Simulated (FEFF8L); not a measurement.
# Fine structure above the Ga K edge of Ga₂CdSe₄

Ga₂CdSe₄, tetragonal, space group I4̄ (No. 82), a = 5.743 Å and c = 10.730 Å. The EXAFS of one Ga site was computed with FEFF from the structure: scattering paths within 5 Å, amplitude factor 0.9. Left: the oscillations, weighted by k². Right: the size of their Fourier transform over k from 3 to 14.5 1/Å. Ticks at the foot mark the neighbours' distances.

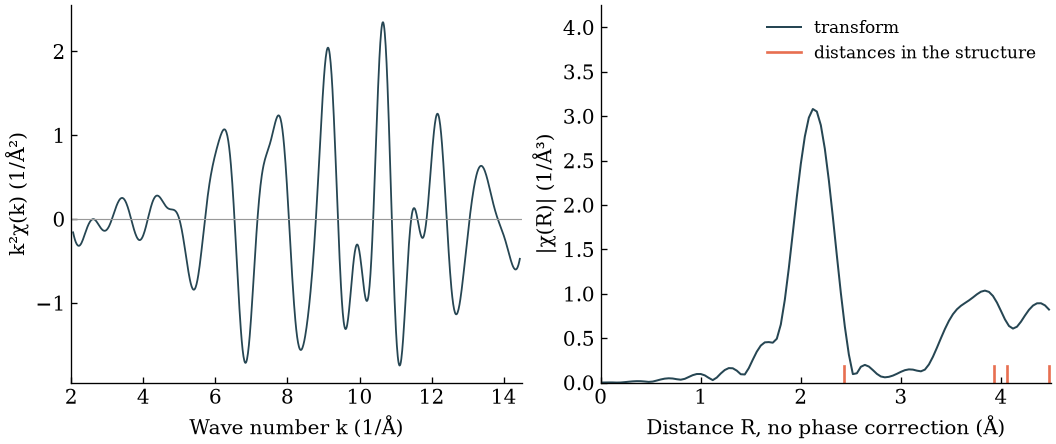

The transform's highest peak stands at 2.13 Å, 0.30 Å short of the nearest shell (four Se at 2.43 Å): without a phase correction peaks appear at too small a distance. Farther out follow four Ga at 3.93 Å, four Cd at 4.06 Å and four Se at 4.48 Å. The crystal has two inequivalent Ga sites, over which a measurement averages. The curves are for 10 K; the thermal damping follows a Debye model with 220 K, an assumed value. One Debye temperature serves for all pairs, so stiff bonds are damped too much and soft ones too little.

Measured cost of this study's runs, whether or not they are used above (FEFF8L, CdGa2Se4, core hole full), all on 1 thread of Arm Neoverse V2, shared host:

| run | wall time |
| --- | --- |
| EXAFS paths | 5.6 s |
| EXAFS from stored paths | 0.06 s |

Each time is that of one step. Some steps read the files of earlier runs, which need not all be listed here.
